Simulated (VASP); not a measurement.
# LaAs: electron bands

LaAs (space group Fm3̄m, No. 225); a = 6.068 Å. The bands below were computed with PBEsol in VASP (11 × 11 × 11 k-points). Zero is the Fermi level.

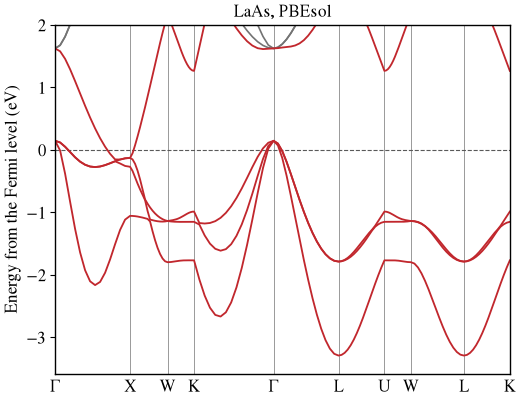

There is no gap: four bands pass through the Fermi level on the path. The lowest of them runs from −3.29 eV at L to 0.15 eV at Γ. Another, higher up, runs from −1.79 eV at L to 0.15 eV at Γ. Spin–orbit coupling isn't included.

The run (VASP, SCF and bands, PBEsol, LaAs, 2 atoms, k-mesh 11×11×11, cutoff 400 eV) took 30 s on 2 MPI ranks of AMD EPYC 9R45 (Zen 5), shared host.
